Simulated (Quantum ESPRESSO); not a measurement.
Run report: Zr, workfunction calculation

System: Zr (slab, 5 atoms in the cell).
Method: Kohn-Sham DFT of a periodic cell, PBE, PseudoDojo 0.4.1 SR PBE standard, no spin polarisation (Quantum ESPRESSO 7.5).

The structure derives from an entry of the Crystallography Open Database.

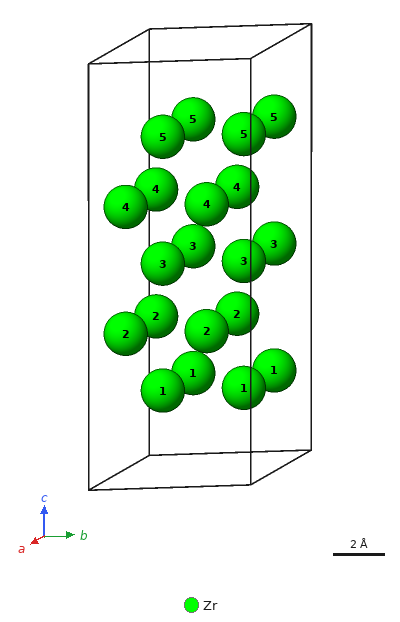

*The structure (spheres-only view of the 2 × 2 repeat of the cell, with the vacuum cut short, seen slightly off an axis; atoms are numbered from 1 in the order of the input). An atom can appear more than once, as a periodic image.*

### Results in brief

| quantity | value |
| --- | --- |
| outcome | converged |
| electrons treated | 60 |
| free energy | −6885.1682 eV |
| work function, top face | 4.39 eV |
| work function, bottom face | 4.39 eV |
| Fermi energy | 5.208 eV |
| gap on the k-point mesh | none (metallic) |
| work function (upper face) | 4.39 eV |
| largest force (length of the vector) | 0.463 eV/Å |
| hardware | 2 threads of Arm Neoverse V2, 24 GiB of memory available, shared host |
| wall time | 27 s (CPU time 51 s) |
| peak memory | 0.26 GiB |

### Notes

The settings depart from the standard set-up of this series, which can bear on the numbers. Notes on the run: negative rho. Points of doubt noted for this run: coarse mesh.

### Input file
```
&CONTROL
  calculation = 'scf'
  prefix = 'pwscf'
  outdir = './tmp'
  pseudo_dir = './pseudo'
  tprnfor = .true.
  disk_io = 'low'
/
&SYSTEM
  ibrav = 0
  celldm(1) = 8
  nat = 5
  ntyp = 1
  ecutwfc = 66
  nbnd = 40
  occupations = 'smearing'
  smearing = 'fd'
  degauss = 0.00367493
/
&ELECTRONS
  conv_thr = 5d-09
  electron_maxstep = 150
  mixing_beta = 0.3
  mixing_mode = 'local-TF'
/
ATOMIC_SPECIES
Zr    91.2240 Zr.upf
CELL_PARAMETERS alat
  0.7634489344666   0.0000000000000   0.0000000000000
 -0.3817244672538   0.6611661717384   0.0000000000000
  0.0000000000000   0.0000000000000   5.9748415745355
ATOMIC_POSITIONS crystal
Zr     0.3333333333    0.6666666666    0.2965130070
Zr     0.6666666667    0.3333333334    0.3982565035
Zr     0.3333333333    0.6666666666    0.5000000000
Zr     0.6666666667    0.3333333334    0.6017434965
Zr     0.3333333333    0.6666666666    0.7034869930
K_POINTS automatic
3 3 1 0 0 0
```

### File pp_density.in
```
&INPUTPP
  prefix = 'pwscf'
  outdir = './tmp'
  filplot = 'density.dat'
  plot_num = 0
/
&PLOT
  nfile = 1
  filepp(1) = 'density.dat'
  iflag = 3
  output_format = 6
  fileout = 'density.cube'
/
```

### File pp_potential.in
```
&INPUTPP
  prefix = 'pwscf'
  outdir = './tmp'
  filplot = 'potential.dat'
  plot_num = 11
/
&PLOT
  nfile = 1
  filepp(1) = 'potential.dat'
  iflag = 3
  output_format = 6
  fileout = 'potential.cube'
/
```

### File pp_elf.in
```
&INPUTPP
  prefix = 'pwscf'
  outdir = './tmp'
  filplot = 'elf.dat'
  plot_num = 8
/
&PLOT
  nfile = 1
  filepp(1) = 'elf.dat'
  iflag = 3
  output_format = 6
  fileout = 'elf.cube'
/
```

Run as:
```bash
OMP_NUM_THREADS=1 mpirun -n 2 pw.x -in pw.in > pw.out
OMP_NUM_THREADS=1 mpirun -n 1 pp.x -in pp_density.in > pp_density.out
OMP_NUM_THREADS=1 mpirun -n 1 pp.x -in pp_potential.in > pp_potential.out
OMP_NUM_THREADS=1 mpirun -n 1 pp.x -in pp_elf.in > pp_elf.out
```

### The program's output
```
This program is part of the open-source Quantum ESPRESSO suite
     for quantum simulation of materials; please cite
         "P. Giannozzi et al., J. Phys.:Condens. Matter 21 395502 (2009);
         "P. Giannozzi et al., J. Phys.:Condens. Matter 29 465901 (2017);
         "P. Giannozzi et al., J. Chem. Phys. 152 154105 (2020);
          URL
     in publications or presentations arising from this work. More details at

     Message from routine setup:
     using ibrav=0 with symmetry is DISCOURAGED, use correct ibrav instead

     Subspace diagonalization in iterative solution of the eigenvalue problem:
     a serial algorithm will be used

     --------------------
     sticks:   dense  smooth     PW     G-vecs:    dense   smooth      PW
     Min         336     336     99                55936    55936    8957
     Max         337     337    100                55971    55971    8980
     Sum         673     673    199               111907   111907   17937

     Using Slab Decomposition

     bravais-lattice index     =            0
     lattice parameter (alat)  =       8.0000  a.u.
     unit-cell volume          =    1544.1411 (a.u.)^3
     number of atoms/cell      =            5
     number of atomic types    =            1
     number of electrons       =        60.00
     number of Kohn-Sham states=           40
     kinetic-energy cutoff     =      66.0000  Ry
     charge density cutoff     =     264.0000  Ry
     scf convergence threshold =      5.0E-09
     mixing beta               =       0.3000
     number of iterations used =            8  local-TF  mixing
     Exchange-correlation= PBE
                           (   1   4   3   4   0   0   0)

     celldm(1)=   8.000000  celldm(2)=   0.000000  celldm(3)=   0.000000
     celldm(4)=   0.000000  celldm(5)=   0.000000  celldm(6)=   0.000000

     crystal axes: (cart. coord. in units of alat)
               a(1) = (   0.763449   0.000000   0.000000 )
               a(2) = (  -0.381724   0.661166   0.000000 )
               a(3) = (   0.000000   0.000000   5.974842 )

     reciprocal axes: (cart. coord. in units 2 pi/alat)
               b(1) = (  1.309845  0.756240 -0.000000 )
               b(2) = (  0.000000  1.512479  0.000000 )
               b(3) = (  0.000000 -0.000000  0.167368 )

     PseudoPot. # 1 for Zr read from file:
     Zr.upf
     Pseudo is Norm-conserving + core correction, Zval = 12.0
     Generated using ONCVPSP code by D. R. Hamann
     Using radial grid of 1622 points,  6 beta functions with:
                l(1) =   0
                l(2) =   0
                l(3) =   1
                l(4) =   1
                l(5) =   2
                l(6) =   2

     atomic species   valence    mass     pseudopotential
     Zr               12.00    91.22400     Zr( 1.00)

     12 Sym. Ops. (no inversion) found

   Cartesian axes

     site n.     atom                  positions (alat units)
         1        Zr     tau(   1) = (  -0.0000000   0.4407774   1.7716182  )
         2        Zr     tau(   2) = (   0.3817245   0.2203887   2.3795195  )
         3        Zr     tau(   3) = (  -0.0000000   0.4407774   2.9874208  )
         4        Zr     tau(   4) = (   0.3817245   0.2203887   3.5953221  )
         5        Zr     tau(   5) = (  -0.0000000   0.4407774   4.2032233  )

     number of k points=     3  Fermi-Dirac smearing, width (Ry)=  0.0037
                       cart. coord. in units 2pi/alat
        k(    1) = (   0.0000000   0.0000000   0.0000000), wk =   0.2222222
        k(    2) = (   0.0000000   0.5041597   0.0000000), wk =   1.3333333
        k(    3) = (   0.4366151   0.7562395   0.0000000), wk =   0.4444444

     Dense  grid:   111907 G-vectors     FFT dimensions: (  32,  32, 250)

     Initial potential from superposition of free atoms

     starting charge      59.9882, renormalised to      60.0000

     negative rho (up, down):  3.049E-05 0.000E+00
     Starting wfcs are   50 randomized atomic wfcs

     Self-consistent Calculation

     iteration #  1     ecut=    66.00 Ry     beta= 0.30
     Davidson diagonalization with overlap
     ethr =  1.00E-02,  avg # of iterations =  2.0

     total energy              =    -506.11154835 Ry
     estimated scf accuracy    <       5.72021725 Ry

     iteration #  2     ecut=    66.00 Ry     beta= 0.30
     Davidson diagonalization with overlap
     ethr =  9.53E-03,  avg # of iterations =  1.0

     total energy              =    -505.95869214 Ry
     estimated scf accuracy    <       2.63470947 Ry

     iteration #  3     ecut=    66.00 Ry     beta= 0.30
     Davidson diagonalization with overlap
     ethr =  4.39E-03,  avg # of iterations =  1.0

     total energy              =    -506.01124742 Ry
     estimated scf accuracy    <       1.43194170 Ry

     iteration #  4     ecut=    66.00 Ry     beta= 0.30
     Davidson diagonalization with overlap
     ethr =  2.39E-03,  avg # of iterations =  1.0

     total energy              =    -505.99987102 Ry
     estimated scf accuracy    <       1.58932740 Ry

     iteration #  5     ecut=    66.00 Ry     beta= 0.30
     Davidson diagonalization with overlap
     ethr =  2.39E-03,  avg # of iterations =  1.7

     total energy              =    -506.04171968 Ry
     estimated scf accuracy    <       0.28028962 Ry

     iteration #  6     ecut=    66.00 Ry     beta= 0.30
     Davidson diagonalization with overlap
     ethr =  4.67E-04,  avg # of iterations =  1.3

     total energy              =    -506.05306594 Ry
     estimated scf accuracy    <       0.19648851 Ry

     iteration #  7     ecut=    66.00 Ry     beta= 0.30
     Davidson diagonalization with overlap
     ethr =  3.27E-04,  avg # of iterations =  1.0

     total energy              =    -506.05027597 Ry
     estimated scf accuracy    <       0.08487689 Ry

     iteration #  8     ecut=    66.00 Ry     beta= 0.30
     Davidson diagonalization with overlap
     ethr =  1.41E-04,  avg # of iterations =  1.7

     total energy              =    -506.05068341 Ry
     estimated scf accuracy    <       0.03724705 Ry

     iteration #  9     ecut=    66.00 Ry     beta= 0.30
     Davidson diagonalization with overlap
     ethr =  6.21E-05,  avg # of iterations =  3.0

     negative rho (up, down):  2.209E-03 0.000E+00

     total energy              =    -506.04797119 Ry
     estimated scf accuracy    <       0.03929937 Ry

     iteration # 10     ecut=    66.00 Ry     beta= 0.30
     Davidson diagonalization with overlap
     ethr =  6.21E-05,  avg # of iterations =  4.3

     negative rho (up, down):  1.851E-03 0.000E+00

     total energy              =    -506.04941864 Ry
     estimated scf accuracy    <       0.07068559 Ry

     iteration # 11     ecut=    66.00 Ry     beta= 0.30
     Davidson diagonalization with overlap
     ethr =  6.21E-05,  avg # of iterations =  1.0

     negative rho (up, down):  1.652E-03 0.000E+00

     total energy              =    -506.04987621 Ry
     estimated scf accuracy    <       0.00277090 Ry

     iteration # 12     ecut=    66.00 Ry     beta= 0.30
     Davidson diagonalization with overlap
     ethr =  4.62E-06,  avg # of iterations =  9.0

     negative rho (up, down):  1.057E-03 0.000E+00

     total energy              =    -506.05023610 Ry
     estimated scf accuracy    <       0.00627303 Ry

     iteration # 13     ecut=    66.00 Ry     beta= 0.30
     Davidson diagonalization with overlap
     ethr =  4.62E-06,  avg # of iterations =  1.0

     negative rho (up, down):  8.008E-04 0.000E+00

     total energy              =    -506.05045564 Ry
     estimated scf accuracy    <       0.00081954 Ry

     iteration # 14     ecut=    66.00 Ry     beta= 0.30
     Davidson diagonalization with overlap
     ethr =  1.37E-06,  avg # of iterations =  3.0

     negative rho (up, down):  7.378E-04 0.000E+00

     total energy              =    -506.05049622 Ry
     estimated scf accuracy    <       0.00054112 Ry

     iteration # 15     ecut=    66.00 Ry     beta= 0.30
     Davidson diagonalization with overlap
     ethr =  9.02E-07,  avg # of iterations =  1.3

     negative rho (up, down):  4.324E-04 0.000E+00

     total energy              =    -506.05051211 Ry
     estimated scf accuracy    <       0.00002220 Ry

     iteration # 16     ecut=    66.00 Ry     beta= 0.30
     Davidson diagonalization with overlap
     ethr =  3.70E-08,  avg # of iterations =  4.7

     negative rho (up, down):  2.841E-05 0.000E+00

     total energy              =    -506.05052568 Ry
     estimated scf accuracy    <       0.00026880 Ry

     iteration # 17     ecut=    66.00 Ry     beta= 0.30
     Davidson diagonalization with overlap
     ethr =  3.70E-08,  avg # of iterations =  2.7

     negative rho (up, down):  1.900E-05 0.000E+00

     total energy              =    -506.05053048 Ry
     estimated scf accuracy    <       0.00000147 Ry

     iteration # 18     ecut=    66.00 Ry     beta= 0.30
     Davidson diagonalization with overlap
     ethr =  2.46E-09,  avg # of iterations =  5.3

     negative rho (up, down):  2.405E-05 0.000E+00

     total energy              =    -506.05053080 Ry
     estimated scf accuracy    <       0.00000633 Ry

     iteration # 19     ecut=    66.00 Ry     beta= 0.30
     Davidson diagonalization with overlap
     ethr =  2.46E-09,  avg # of iterations =  1.3

     negative rho (up, down):  3.952E-06 0.000E+00

     total energy              =    -506.05053030 Ry
     estimated scf accuracy    <       0.00000157 Ry

     iteration # 20     ecut=    66.00 Ry     beta= 0.30
     Davidson diagonalization with overlap
     ethr =  2.46E-09,  avg # of iterations =  1.3

     negative rho (up, down):  2.220E-06 0.000E+00

     total energy              =    -506.05053035 Ry
     estimated scf accuracy    <       0.00000003 Ry

     iteration # 21     ecut=    66.00 Ry     beta= 0.30
     Davidson diagonalization with overlap
     ethr =  5.03E-11,  avg # of iterations =  5.7

     End of self-consistent calculation

          k = 0.0000 0.0000 0.0000 ( 13917 PWs)   bands (ev):

   -43.9574 -43.9573 -43.6683 -43.6455 -43.5179 -22.2277 -22.1664 -21.8756
   -21.6022 -21.6022 -21.6021 -21.6021 -21.5864 -21.3434 -21.3434 -21.3241
   -21.3241 -21.2776 -21.1979 -21.1979  -0.2548   0.3710   1.1952   1.8155
     2.0915   5.0940   5.1154   5.5350   5.6330   5.8513   5.8513   5.9151
     5.9152   5.9737   5.9738   6.0021   6.1234   6.1715   6.1715   6.5289

          k = 0.0000 0.5042 0.0000 ( 13960 PWs)   bands (ev):

   -43.8923 -43.8923 -43.5939 -43.5854 -43.4694 -22.1510 -22.1496 -22.0708
   -22.0656 -21.9124 -21.8333 -21.7617 -21.7261 -21.7255 -21.6293 -21.4783
   -21.4549 -21.4371 -21.3396 -21.2944   1.9162   2.1705   2.5977   3.0014
     3.1034   3.7160   3.9945   4.2085   4.4489   5.1943   5.2302   5.6157
     5.8089   6.0139   6.1667   6.2030   6.6257   7.3708   7.6824   7.7056

          k = 0.4366 0.7562 0.0000 ( 14058 PWs)   bands (ev):

   -43.8594 -43.8594 -43.5552 -43.5551 -43.4461 -22.1156 -22.1065 -22.0866
   -22.0843 -22.0482 -22.0180 -21.8511 -21.8330 -21.7949 -21.7790 -21.7035
   -21.6147 -21.5637 -21.4110 -21.3970   3.2200   3.5815   3.7334   3.7588
     3.7714   3.8972   4.0020   4.3262   4.3303   5.0917   5.1756   5.2258
     5.2316   5.2396   5.3781   5.4449   6.9139   7.0500   7.8352   8.3994

     the Fermi energy is     5.2077 ev

!    total energy              =    -506.05053035 Ry
     estimated scf accuracy    <          3.6E-09 Ry
     smearing contrib. (-TS)   =      -0.01233315 Ry
     internal energy E=F+TS    =    -506.03819720 Ry

     The total energy is F=E-TS. E is the sum of the following terms:
     one-electron contribution =   -2854.23771296 Ry
     hartree contribution      =    1430.97461003 Ry
     xc contribution           =     -99.91331498 Ry
     ewald contribution        =    1017.13822071 Ry

     convergence has been achieved in  21 iterations

     Forces acting on atoms (cartesian axes, Ry/au):

     atom    1 type  1   force =    -0.00000000    0.00000000    0.00979849
     atom    2 type  1   force =     0.00000000    0.00000000   -0.01799008
     atom    3 type  1   force =     0.00000000    0.00000000    0.00000000
     atom    4 type  1   force =     0.00000000    0.00000000    0.01799008
     atom    5 type  1   force =     0.00000000    0.00000000   -0.00979849

     Total force =     0.028971     Total SCF correction =     0.000313

=------------------------------------------------------------------------------=
   JOB DONE.
=------------------------------------------------------------------------------=
```

### File pp_density.out
```
This program is part of the open-source Quantum ESPRESSO suite
     for quantum simulation of materials; please cite
         "P. Giannozzi et al., J. Phys.:Condens. Matter 21 395502 (2009);
         "P. Giannozzi et al., J. Phys.:Condens. Matter 29 465901 (2017);
         "P. Giannozzi et al., J. Chem. Phys. 152 154105 (2020);
          URL
     in publications or presentations arising from this work. More details at

     ./tmp/pwscf.save/

     IMPORTANT: XC functional enforced from input :
     Exchange-correlation= PBE
                           (   1   4   3   4   0   0   0)
     Any further DFT definition will be discarded
     Please, verify this is what you really want

     G-vector sticks info
     --------------------
     sticks:   dense  smooth     PW     G-vecs:    dense   smooth      PW
     Sum         673     673    199               111907   111907   17937

     Using Slab Decomposition

     Calling punch_plot, plot_num =   0
     Writing data to file  density.dat
     Reading data from file  density.dat

     Writing data to be plotted to file density.cube
     Plot Type: 3D                     Output format: Gaussian cube

=------------------------------------------------------------------------------=
   JOB DONE.
=------------------------------------------------------------------------------=
```

### File pp_potential.out
```
This program is part of the open-source Quantum ESPRESSO suite
     for quantum simulation of materials; please cite
         "P. Giannozzi et al., J. Phys.:Condens. Matter 21 395502 (2009);
         "P. Giannozzi et al., J. Phys.:Condens. Matter 29 465901 (2017);
         "P. Giannozzi et al., J. Chem. Phys. 152 154105 (2020);
          URL
     in publications or presentations arising from this work. More details at

     ./tmp/pwscf.save/

     IMPORTANT: XC functional enforced from input :
     Exchange-correlation= PBE
                           (   1   4   3   4   0   0   0)
     Any further DFT definition will be discarded
     Please, verify this is what you really want

     G-vector sticks info
     --------------------
     sticks:   dense  smooth     PW     G-vecs:    dense   smooth      PW
     Sum         673     673    199               111907   111907   17937

     Using Slab Decomposition

     Calling punch_plot, plot_num =  11
     Writing data to file  potential.dat
     Reading data from file  potential.dat

     Writing data to be plotted to file potential.cube
     Plot Type: 3D                     Output format: Gaussian cube

=------------------------------------------------------------------------------=
   JOB DONE.
=------------------------------------------------------------------------------=
```

### File pp_elf.out
```
This program is part of the open-source Quantum ESPRESSO suite
     for quantum simulation of materials; please cite
         "P. Giannozzi et al., J. Phys.:Condens. Matter 21 395502 (2009);
         "P. Giannozzi et al., J. Phys.:Condens. Matter 29 465901 (2017);
         "P. Giannozzi et al., J. Chem. Phys. 152 154105 (2020);
          URL
     in publications or presentations arising from this work. More details at

     ./tmp/pwscf.save/

     IMPORTANT: XC functional enforced from input :
     Exchange-correlation= PBE
                           (   1   4   3   4   0   0   0)
     Any further DFT definition will be discarded
     Please, verify this is what you really want

     G-vector sticks info
     --------------------
     sticks:   dense  smooth     PW     G-vecs:    dense   smooth      PW
     Sum         673     673    199               111907   111907   17937

     Using Slab Decomposition

     Calling punch_plot, plot_num =   8
     Message from routine do_elf_kin:
     elf/kin + US not fully implemented
     Writing data to file  elf.dat
     Reading data from file  elf.dat

     Writing data to be plotted to file elf.cube
     Plot Type: 3D                     Output format: Gaussian cube

=------------------------------------------------------------------------------=
   JOB DONE.
=------------------------------------------------------------------------------=
```

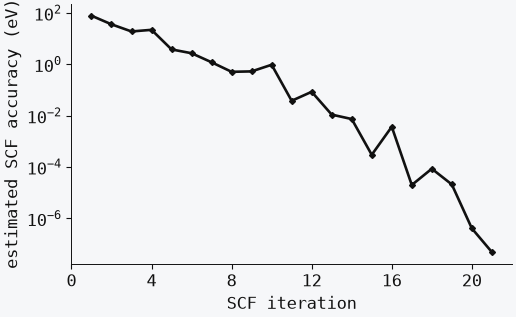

*Convergence of the self-consistent field: estimated SCF accuracy against the iteration.*

The field takes 21 iterations in all.
